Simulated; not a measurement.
# Molecular dynamics, with input and output: RbLuSe2 (part 1 of 2)

RbLuSe2 (4 atoms in the cell), computed with DFT, PBEsol, PAW with the program's default frozen-core files, scalar-relativistic, no spin polarisation.

The structure derives from an entry of the Crystallography Open Database. It belongs to a series of runs on one base structure; here: 30 steps of 2.0 fs from 500 K.

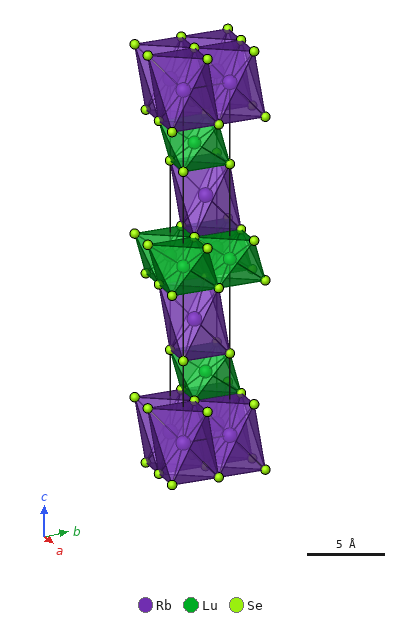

*The input geometry (polyhedral view of the cell 3 times as large as that of the calculation, set on its symmetry axes, seen slightly off an axis; polyhedra are completed across the faces of the cell). An atom can appear more than once, as a periodic image.*

The input:
```yaml
crystal:
  lattice:
    - [2.0647, 1.1920551008, 7.8713333333]
    - [-2.0647, 1.1920551008, 7.8713333333]
    - [0.0, -2.3841102016, 7.8713333333]
  atoms:
    - { symbol: Rb, position: [0.0, 0.0, 0.0] }
    - { symbol: Lu, position: [0.5, 0.5, 0.5] }
    - { symbol: Se, position: [0.23179, 0.23179, 0.23179] }
    - { symbol: Se, position: [0.76821, 0.76821, 0.76821] }
kpoints:
  mp_grid: { grid: [5, 5, 5] }
scf:
  occupations: { method: fermi_dirac, width: 0.08 }
hamiltonian:
  xc: pbesol
  pseudopotentials: { kind: paw }
output:
  forces: true
  stress: true
md:
  timestep: 2.0
  n_steps: 30
  ensemble: nve
  temperature: 500
  initial_velocities: maxwell_boltzmann
  seed: 200645
```

Run on 2 threads of Arm Neoverse V2, 24 GiB of memory available, shared host.

Launch command:
```bash
dft run input.yaml --threads 2 --pin off --max-ram 6144MiB --backend cpu --events-out ev --progress --plain --runs-dir out
```

What the program printed:
```
Warning: md: disabling space-group detection — thermal motion breaks the input geometry's symmetry, so no spatial operation reduces the k-mesh or symmetrises the density; time reversal is kept, so that k and −k are solved as one point where they differ and the mesh holds both, and exact exchange and, on two spinor components, a DFT+U term hold to it where the run has them: on two components no moment then forms, and a state that bears one, which a typed moment (crystal.atoms[].spin; refused beside efield: under a hybrid functional) reaches, can lie lower, under hf by electronvolts; crystal.symmetry.detect: false (a key that needs symmetry detection or time reversal refuses this as the deck is read) with time_reversal: false beside it drops time reversal too
Warning: output.stress: scf.convergence.dr2_threshold = 4e-9 eV (the default of an md: trajectory) is looser than the 4e-10 eV advised for a printed stress (1e-10 eV for each atom of the cell: 4). What an SCF threshold leaves in a stress goes as its square root, and in the free energy as the threshold itself, and one threshold admits the most on a small cell: of the crystals measured, under no hybrid functional and no lock of the moments, on runs that ended without the residual-converged pass, on stresses that held no estimate of that error, the worst erred by over 100 MPa in a component at 1e-7 eV an atom and by under 5 at 1e-10. Set scf.convergence.dr2_threshold to 4e-10 eV or tighter. The threshold is an SCF's pass mark: one that does not reach it within its budget of iterations ends unconverged, or closes short of it on a stop that the run arms, and scf.convergence.dr2_threshold's page says what that costs each kind of run
basis.fft_grid_basis auto: the FFT boxes are laid along the combinations [[1, 0, -1], [0, 1, -1], [0, 0, 1]] of the cell's own vectors, 4.129, 4.129 and 8.224 Å long. The dense box has 30×30×60 points. Along the cell's own vectors, as sized, it would have 60×60×60, 4.00 times as many. Of the 12 symmetry operations that the crystal satisfies within crystal.symmetry.tolerance (time reversal apart; of a slab, those that keep its plane) the dense box along the cell's own vectors carries 12, and the one as laid loses 8 of those. basis.fft_grid_basis: typed keeps the cell's own vectors: state it where this run's energies or levels are differenced outside the engine with another run's, or held beside a run that keeps those vectors.
Engine: dft, aarch64-unknown-linux-gnu
Pseudopotentials: kind: paw
Pseudopotential: Rb, paw, valence charge 9, recommended cutoff 420 eV (normal), Rb.paw
Pseudopotential: Lu, paw, valence charge 25, recommended cutoff 420 eV (normal), Lu.paw
Pseudopotential: Se, paw, valence charge 16, recommended cutoff 420 eV (normal), Se.paw
Functional definition: PBEsol
  exchange = pbesol_x
  correlation = pbesol_c
Crystal: 4 atoms, lattice volume = 116.239 Å³
Basis set: ecut = 420 eV, 2253 PW (Γ), FFT grids on a1−a3, a2−a3, a3, exchange–correlation on 60×60×120 points (8 copies of the dense FFT grid, shifted against one another)
Bands: 40, of which v1, the nominal top of the filled ones, is band 33 counted from 1 (32 counted from 0)
Symmetry: 1 space group operations
k-points: 63 of 125 (time reversal used)
Non-local potential: Rb, projectors of the file, l = 0: 3, l = 1: 2, l = 2: 2
Non-local potential: Lu, projectors of the file, l = 0: 3, l = 1: 2, l = 2: 2, l = 3: 3
Non-local potential: Se, projectors of the file, l = 0: 2, l = 1: 2, l = 2: 3, l = 3: 1
PAW form: soft (Blöchl's): semilocal exchange-correlation on the pseudo side does not see the compensation charge
PAW frozen core: Rb, regenerated for the run's functional, and the local potential with it (the file was generated under x = pbe(κ = 0.804, μ = 0.2195149727645171), c = pbe(β = 0.06672455060314922))
PAW frozen core: Lu, regenerated for the run's functional, and the local potential with it (the file was generated under x = pbe(κ = 0.804, μ = 0.2195149727645171), c = pbe(β = 0.06672455060314922))
PAW frozen core: Se, regenerated for the run's functional, and the local potential with it (the file was generated under x = pbe(κ = 0.804, μ = 0.2195149727645171), c = pbe(β = 0.06672455060314922))
PAW one-centre angular grid: Rb, 110 points (default); XC on 64 Gauss nodes
PAW one-centre angular grid: Lu, 590 points (default); XC on 64 Gauss nodes
PAW one-centre angular grid: Se, 590 points (default); XC on 64 Gauss nodes
Initial density: superposition of atomic densities (neutral atoms: chi_scale 0, normalization atom), corrected by the library's trained network
Initial wavefunctions: pseudopotential atomic-orbital guess
Functional: x = pbesol(κ = 0.804, μ = 0.12345679012345678), c = pbesol(β = 0.046)
SCF iter   1: F=—  HF=-28683.620264 eV  |F-HF|=—  |Δ(HF+E_count)|=         —  Δρ=2.59e-3  dr2=1.46e-2  ethr=1.77e-3  ⟨swp⟩=8.0  Hψ=11469  notcnv=0  defer=3
preconditioner: auto → Resta (q_TF=auto, 2.483 Å⁻¹)  ε∞=5.4  [insulator: Δε(μ)=1.839 eV  Ē_g=9.837 eV  σ=0.080 eV  W_gap=1.00  n_scr=30 (ndim 8)  ℏωp=20.7 eV  f_vac=0.094  D(μ)=0.00/eV (n_scr^D=0)  ε∞_Penn≈5.4]
SCF iter   2: F=—  HF=-28683.614215 eV  |F-HF|=—  |Δ(HF+E_count)|=   6.05e-3  Δρ=1.27e-3  dr2=2.94e-3  ethr=2.21e-5  ⟨swp⟩=2.9  Hψ=5274  notcnv=0  defer=18
SCF iter   3: F=—  HF=-28683.614029 eV  |F-HF|=—  |Δ(HF+E_count)|=   1.85e-4  Δρ=5.00e-4  dr2=2.83e-4  ethr=4.45e-6  ⟨swp⟩=2.0  Hψ=3583  notcnv=0  defer=18
SCF iter   4: F=—  HF=-28683.614107 eV  |F-HF|=—  |Δ(HF+E_count)|=   7.72e-5  Δρ=3.66e-4  dr2=1.60e-4  ethr=4.29e-7  ⟨swp⟩=3.0  Hψ=5654  notcnv=0  defer=18
SCF iter   5: F=—  HF=-28683.614000 eV  |F-HF|=—  |Δ(HF+E_count)|=   1.07e-4  Δρ=8.84e-5  dr2=1.42e-5  ethr=2.42e-7  ⟨swp⟩=3.0  Hψ=5258  notcnv=0  defer=18
SCF iter   6: F=—  HF=-28683.614012 eV  |F-HF|=—  |Δ(HF+E_count)|=   1.24e-5  Δρ=5.54e-5  dr2=4.45e-6  ethr=2.16e-8  ⟨swp⟩=3.0  Hψ=4693  notcnv=0  defer=18
SCF iter   7: F=—  HF=-28683.614011 eV  |F-HF|=—  |Δ(HF+E_count)|=   8.59e-7  Δρ=2.25e-5  dr2=8.05e-7  ethr=6.74e-9  ⟨swp⟩=3.0  Hψ=5056  notcnv=0  defer=18
SCF iter   8: F=—  HF=-28683.614012 eV  |F-HF|=—  |Δ(HF+E_count)|=   7.95e-7  Δρ=4.89e-6  dr2=3.49e-8  ethr=1.22e-9  ⟨swp⟩=2.4  Hψ=4687  notcnv=0  defer=18
SCF iter   9: F=—  HF=-28683.614012 eV  |F-HF|=—  |Δ(HF+E_count)|=   4.32e-8  Δρ=2.09e-6  dr2=6.52e-9  ethr=5.29e-11  ⟨swp⟩=2.8  Hψ=4880  notcnv=0  defer=18
SCF iter  10: F=-28683.614012 eV  HF=-28683.614012 eV  |F-HF|=2.07e-9  |Δ(HF+E_count)|=  9.50e-10  Δρ=7.44e-7  dr2=1.14e-9  ethr=6.06e-12  ⟨swp⟩=7.0  Hψ=14734  notcnv=0
SCF 1 converged in 10 iterations: F = -28683.614012 eV  dr2 = 1.14e-9
  greatest PAW one-centre occupation: 1.000 electrons in one spin orbital (limit 2), on the Se atom at site 3 (counted from 0), in its partial waves of l = 2
md step     0: t =     0.00 fs  T =   500.0 K  F+E_penalty+E_count = -28683.61401204 eV  E_kin = 0.193890 eV  conserved = -28683.42012204 eV  P_inst = -0.8389 GPa  (10 SCF iters)
Initial density: handed on by an earlier stage of this run
Initial wavefunctions: those handed on with the density
iter 1 solved again at ethr=1.10e-6 eV; its pass at ethr=3.10e-3 eV (dr2=7.27e-4 eV) is discarded
SCF iter   1: F=—  HF=-28683.611812 eV  |F-HF|=—  |Δ(HF+E_count)|=         —  Δρ=9.34e-4  dr2=7.28e-4  ethr=1.10e-6  ⟨swp⟩=3.0  Hψ=13884  notcnv=0
preconditioner: auto → Resta (q_TF=auto, 2.483 Å⁻¹)  ε∞=5.4  [insulator: Δε(μ)=1.892 eV  Ē_g=9.851 eV  σ=0.080 eV  W_gap=1.00  n_scr=30 (ndim 8)  ℏωp=20.7 eV  f_vac=0.088  D(μ)=0.00/eV (n_scr^D=0)  ε∞_Penn≈5.4]
SCF iter   2: F=—  HF=-28683.611574 eV  |F-HF|=—  |Δ(HF+E_count)|=   2.38e-4  Δρ=3.92e-4  dr2=1.22e-4  ethr=1.10e-6  ⟨swp⟩=2.9  Hψ=4156  notcnv=0
SCF iter   3: F=—  HF=-28683.611535 eV  |F-HF|=—  |Δ(HF+E_count)|=   3.90e-5  Δρ=9.86e-5  dr2=1.03e-5  ethr=1.85e-7  ⟨swp⟩=2.0  Hψ=4536  notcnv=0
SCF iter   4: F=—  HF=-28683.611541 eV  |F-HF|=—  |Δ(HF+E_count)|=   6.56e-6  Δρ=3.59e-5  dr2=1.73e-6  ethr=1.57e-8  ⟨swp⟩=3.1  Hψ=6352  notcnv=0
SCF iter   5: F=—  HF=-28683.611541 eV  |F-HF|=—  |Δ(HF+E_count)|=   5.87e-7  Δρ=1.98e-5  dr2=4.96e-7  ethr=2.61e-9  ⟨swp⟩=3.0  Hψ=5040  notcnv=0
SCF iter   6: F=—  HF=-28683.611540 eV  |F-HF|=—  |Δ(HF+E_count)|=   1.67e-7  Δρ=6.54e-6  dr2=1.02e-7  ethr=7.52e-10  ⟨swp⟩=3.0  Hψ=5515  notcnv=0
SCF iter   7: F=—  HF=-28683.611540 eV  |F-HF|=—  |Δ(HF+E_count)|=   1.27e-9  Δρ=2.91e-6  dr2=1.76e-8  ethr=1.54e-10  ⟨swp⟩=2.0  Hψ=4560  notcnv=0
SCF iter   8: F=-28683.611540 eV  HF=-28683.611540 eV  |F-HF|=9.09e-10  |Δ(HF+E_count)|=   5.82e-9  Δρ=1.07e-6  dr2=1.81e-9  ethr=6.06e-12  ⟨swp⟩=6.7  Hψ=13231  notcnv=0
SCF 2 converged in 8 iterations: F = -28683.611540 eV  dr2 = 1.81e-9
  greatest PAW one-centre occupation: 1.000 electrons in one spin orbital (limit 2), on the Se atom at site 2 (counted from 0), in its partial waves of l = 2
md step     1: t =     2.00 fs  T =   493.6 K  F+E_penalty+E_count = -28683.61154049 eV  E_kin = 0.191422 eV  conserved = -28683.42011826 eV  P_inst = -0.9139 GPa  (8 SCF iters)
[... from here on the SCF iterations and repeated set-up lines of each step are left out, up to the last step ...]
SCF 3 converged in 8 iterations: F = -28683.607994 eV  dr2 = 2.30e-9
md step     2: t =     4.00 fs  T =   484.5 K  F+E_penalty+E_count = -28683.60799352 eV  E_kin = 0.187880 eV  conserved = -28683.42011344 eV  P_inst = -0.9858 GPa  (8 SCF iters)
SCF 4 converged in 8 iterations: F = -28683.603436 eV  dr2 = 2.17e-9
md step     3: t =     6.00 fs  T =   472.8 K  F+E_penalty+E_count = -28683.60343645 eV  E_kin = 0.183328 eV  conserved = -28683.42010801 eV  P_inst = -1.0543 GPa  (8 SCF iters)
SCF 5 converged in 8 iterations: F = -28683.597946 eV  dr2 = 1.39e-9
md step     4: t =     8.00 fs  T =   458.6 K  F+E_penalty+E_count = -28683.59794649 eV  E_kin = 0.177844 eV  conserved = -28683.42010205 eV  P_inst = -1.1194 GPa  (8 SCF iters)
SCF 6 converged in 2 iterations: F = -28683.591611 eV  dr2 = 2.56e-9
md step     5: t =    10.00 fs  T =   442.3 K  F+E_penalty+E_count = -28683.59161134 eV  E_kin = 0.171516 eV  conserved = -28683.42009563 eV  P_inst = -1.1807 GPa  (2 SCF iters)
SCF 7 converged in 3 iterations: F = -28683.584528 eV  dr2 = 1.67e-10
md step     6: t =    12.00 fs  T =   424.1 K  F+E_penalty+E_count = -28683.58452769 eV  E_kin = 0.164439 eV  conserved = -28683.42008884 eV  P_inst = -1.2383 GPa  (3 SCF iters)
SCF 8 converged in 2 iterations: F = -28683.576800 eV  dr2 = 1.30e-9
md step     7: t =    14.00 fs  T =   404.1 K  F+E_penalty+E_count = -28683.57679967 eV  E_kin = 0.156718 eV  conserved = -28683.42008166 eV  P_inst = -1.2920 GPa  (2 SCF iters)
SCF 9 converged in 2 iterations: F = -28683.568537 eV  dr2 = 3.25e-9
md step     8: t =    16.00 fs  T =   382.9 K  F+E_penalty+E_count = -28683.56853731 eV  E_kin = 0.148463 eV  conserved = -28683.42007416 eV  P_inst = -1.3415 GPa  (2 SCF iters)
SCF 10 converged in 2 iterations: F = -28683.559855 eV  dr2 = 3.54e-9
md step     9: t =    18.00 fs  T =   360.5 K  F+E_penalty+E_count = -28683.55985489 eV  E_kin = 0.139788 eV  conserved = -28683.42006645 eV  P_inst = -1.3870 GPa  (2 SCF iters)
SCF 11 converged in 8 iterations: F = -28683.550869 eV  dr2 = 7.80e-10
md step    10: t =    20.00 fs  T =   337.3 K  F+E_penalty+E_count = -28683.55086945 eV  E_kin = 0.130811 eV  conserved = -28683.42005874 eV  P_inst = -1.4283 GPa  (8 SCF iters)
SCF 12 converged in 2 iterations: F = -28683.541699 eV  dr2 = 3.77e-9
md step    11: t =    22.00 fs  T =   313.7 K  F+E_penalty+E_count = -28683.54169918 eV  E_kin = 0.121648 eV  conserved = -28683.42005120 eV  P_inst = -1.4654 GPa  (2 SCF iters)
SCF 13 converged in 3 iterations: F = -28683.532462 eV  dr2 = 1.07e-9
md step    12: t =    24.00 fs  T =   289.9 K  F+E_penalty+E_count = -28683.53246196 eV  E_kin = 0.112418 eV  conserved = -28683.42004379 eV  P_inst = -1.4983 GPa  (3 SCF iters)
SCF 14 converged in 3 iterations: F = -28683.523274 eV  dr2 = 3.80e-10
md step    13: t =    26.00 fs  T =   266.2 K  F+E_penalty+E_count = -28683.52327382 eV  E_kin = 0.103237 eV  conserved = -28683.42003658 eV  P_inst = -1.5270 GPa  (3 SCF iters)
SCF 15 converged in 3 iterations: F = -28683.514248 eV  dr2 = 3.78e-10
md step    14: t =    28.00 fs  T =   243.0 K  F+E_penalty+E_count = -28683.51424763 eV  E_kin = 0.094218 eV  conserved = -28683.42002975 eV  P_inst = -1.5515 GPa  (3 SCF iters)
SCF 16 converged in 2 iterations: F = -28683.505492 eV  dr2 = 1.16e-9
md step    15: t =    30.00 fs  T =   220.4 K  F+E_penalty+E_count = -28683.50549170 eV  E_kin = 0.085468 eV  conserved = -28683.42002330 eV  P_inst = -1.5719 GPa  (2 SCF iters)
SCF 17 converged in 2 iterations: F = -28683.497109 eV  dr2 = 1.64e-9
md step    16: t =    32.00 fs  T =   198.8 K  F+E_penalty+E_count = -28683.49710855 eV  E_kin = 0.077091 eV  conserved = -28683.42001730 eV  P_inst = -1.5881 GPa  (2 SCF iters)
SCF 18 converged in 2 iterations: F = -28683.489194 eV  dr2 = 2.07e-9
md step    17: t =    34.00 fs  T =   178.4 K  F+E_penalty+E_count = -28683.48919378 eV  E_kin = 0.069182 eV  conserved = -28683.42001177 eV  P_inst = -1.6002 GPa  (2 SCF iters)
SCF 19 converged in 2 iterations: F = -28683.481835 eV  dr2 = 3.21e-9
md step    18: t =    36.00 fs  T =   159.4 K  F+E_penalty+E_count = -28683.48183496 eV  E_kin = 0.061828 eV  conserved = -28683.42000675 eV  P_inst = -1.6084 GPa  (2 SCF iters)
SCF 20 converged in 3 iterations: F = -28683.475111 eV  dr2 = 1.92e-10
md step    19: t =    38.00 fs  T =   142.1 K  F+E_penalty+E_count = -28683.47511071 eV  E_kin = 0.055108 eV  conserved = -28683.42000238 eV  P_inst = -1.6125 GPa  (3 SCF iters)
SCF 21 converged in 6 iterations: F = -28683.469090 eV  dr2 = 3.66e-9
md step    20: t =    40.00 fs  T =   126.6 K  F+E_penalty+E_count = -28683.46908985 eV  E_kin = 0.049091 eV  conserved = -28683.41999866 eV  P_inst = -1.6128 GPa  (6 SCF iters)
SCF 22 converged in 4 iterations: F = -28683.463831 eV  dr2 = 6.15e-10
md step    21: t =    42.00 fs  T =   113.0 K  F+E_penalty+E_count = -28683.46383064 eV  E_kin = 0.043835 eV  conserved = -28683.41999565 eV  P_inst = -1.6093 GPa  (4 SCF iters)
SCF 23 converged in 2 iterations: F = -28683.459380 eV  dr2 = 2.21e-9
md step    22: t =    44.00 fs  T =   101.6 K  F+E_penalty+E_count = -28683.45938021 eV  E_kin = 0.039387 eV  conserved = -28683.41999346 eV  P_inst = -1.6020 GPa  (2 SCF iters)
SCF 24 converged in 3 iterations: F = -28683.455774 eV  dr2 = 3.56e-10
md step    23: t =    46.00 fs  T =    92.3 K  F+E_penalty+E_count = -28683.45577408 eV  E_kin = 0.035782 eV  conserved = -28683.41999203 eV  P_inst = -1.5910 GPa  (3 SCF iters)
SCF 25 converged in 2 iterations: F = -28683.453036 eV  dr2 = 5.91e-10
md step    24: t =    48.00 fs  T =    85.2 K  F+E_penalty+E_count = -28683.45303580 eV  E_kin = 0.033044 eV  conserved = -28683.41999130 eV  P_inst = -1.5765 GPa  (2 SCF iters)
SCF 26 converged in 2 iterations: F = -28683.451177 eV  dr2 = 2.71e-9
md step    25: t =    50.00 fs  T =    80.4 K  F+E_penalty+E_count = -28683.45117676 eV  E_kin = 0.031185 eV  conserved = -28683.41999133 eV  P_inst = -1.5584 GPa  (2 SCF iters)
SCF 27 converged in 3 iterations: F = -28683.450196 eV  dr2 = 2.58e-10
md step    26: t =    52.00 fs  T =    77.9 K  F+E_penalty+E_count = -28683.45019622 eV  E_kin = 0.030204 eV  conserved = -28683.41999212 eV  P_inst = -1.5368 GPa  (3 SCF iters)
SCF 28 converged in 2 iterations: F = -28683.450081 eV  dr2 = 9.75e-10
```

Cost: the run behind this (4 atoms in its input) took 4 min of wall time on 2 threads of Arm Neoverse V2. The machine was shared with other jobs. The program was a development build.
